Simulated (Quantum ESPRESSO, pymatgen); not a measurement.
# The cell of ZnO by five functionals, against the measured one

Zincite (ZnO) in the hexagonal space group P6₃mc, a = 3.249 Å and c = 5.206 Å, as measured (doi:10.1107/S1600576714003379). The cell and the atoms were relaxed at zero pressure with five functionals in Quantum ESPRESSO.

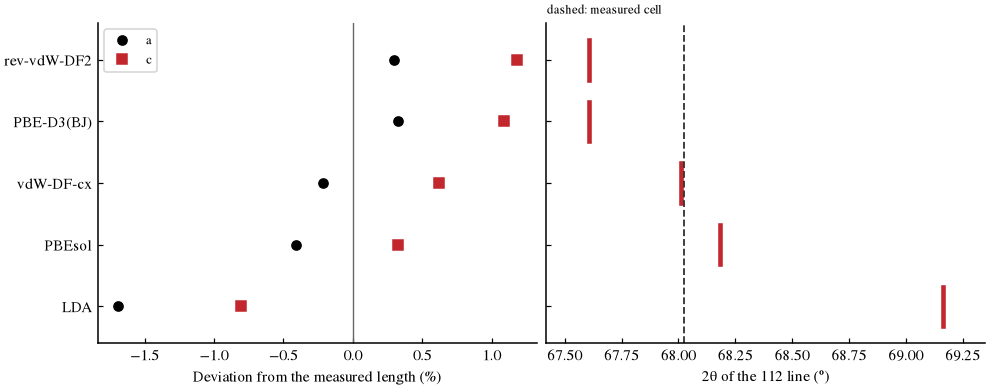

vdW-DF-cx comes closest to the measured volume (+0.2 %); LDA gives the smallest cell (−4.1 %) and rev-vdW-DF2 the largest (+1.8 %). In a powder pattern that matters: with Cu Kα radiation (1.5418 Å) the (112) line stands at 68.02° for the measured cell and between 67.61° and 69.16° for the computed ones. The computed cells leave out thermal expansion and zero-point motion, which usually make a real cell slightly larger; it was measured at 298 K.

| functional | a (Å) | c (Å) | volume (%) |
| --- | --- | --- | --- |
| measured | 3.249 | 5.206 |  |
| LDA | 3.194 | 5.164 | −4.1 |
| PBEsol | 3.236 | 5.223 | −0.5 |
| vdW-DF-cx | 3.242 | 5.238 | +0.2 |
| PBE-D3(BJ) | 3.260 | 5.263 | +1.8 |
| rev-vdW-DF2 | 3.259 | 5.267 | +1.8 |

Measured cost of the runs behind these results (ZnO), on shared hosts:

| program | run | level | atoms | k-mesh | cutoff | hardware | wall time |
| --- | --- | --- | --- | --- | --- | --- | --- |
| pymatgen | X-ray powder pattern | – | – | – | – | 3 threads of Intel Xeon at 2.80GHz (Skylake/Cascade Lake) | 2.1 s |
| Quantum ESPRESSO's pw.x | cell relaxation | PBEsol | 4 | 9×9×5 | 544.2 eV | 4 MPI ranks of Arm Neoverse V1 | 43 s |
| Quantum ESPRESSO's pw.x | cell relaxation | LDA | 4 | 9×9×5 | 544.2 eV | 4 MPI ranks of Arm Neoverse V1 | 51 s |
| Quantum ESPRESSO's pw.x | cell relaxation | PBE-D3(BJ) | 4 | 9×9×5 | 544.2 eV | 4 MPI ranks of Arm Neoverse V1 | 43 s |
| Quantum ESPRESSO's pw.x | cell relaxation | vdW-DF-cx | 4 | 9×9×5 | 544.2 eV | 4 MPI ranks of Arm Neoverse V1 | 72 s |
| Quantum ESPRESSO's pw.x | cell relaxation | rev-vdW-DF2 | 4 | 9×9×5 | 544.2 eV | 4 MPI ranks of Arm Neoverse V1 | 76 s |

[This study's Quantum ESPRESSO runs used version 7.5.]
